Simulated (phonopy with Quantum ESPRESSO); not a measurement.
# Atomic motion in the optical modes of Ge

Germanium (Ge), cubic, space group Fd3̄m (No. 227), with a = 5.765 Å. The arrows show how the atoms move in one of the vibrations at the zone centre; half a period later all arrows turn round. Modes computed with PBE in Quantum ESPRESSO and phonopy by finite displacements in a 1 × 1 × 1 supercell (14 × 14 × 14 k-points for the unit cell).

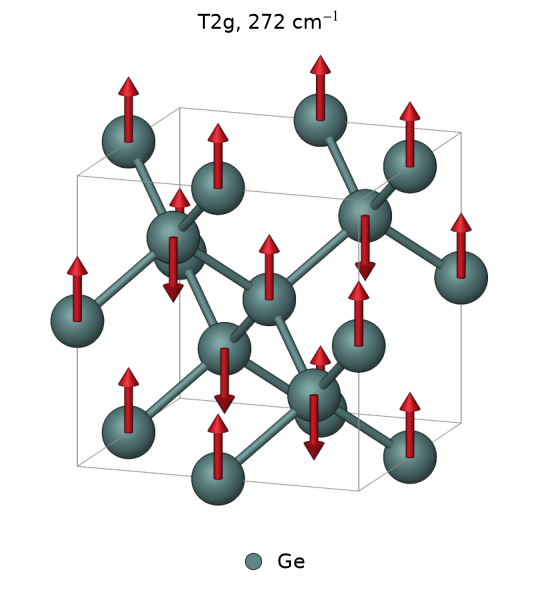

The T2g mode at 272 cm⁻¹ is threefold, so the motion can also point elsewhere.

Cost of the run (Quantum ESPRESSO, forces on displaced supercells, PBE, Ge, 2 atoms, k-mesh 14×14×14, supercell 1×1×1): 1.8 min of wall time on 4 threads of Intel Xeon 6975P-C (Granite Rapids), shared host.

[This study's Quantum ESPRESSO runs used version 7.5.]
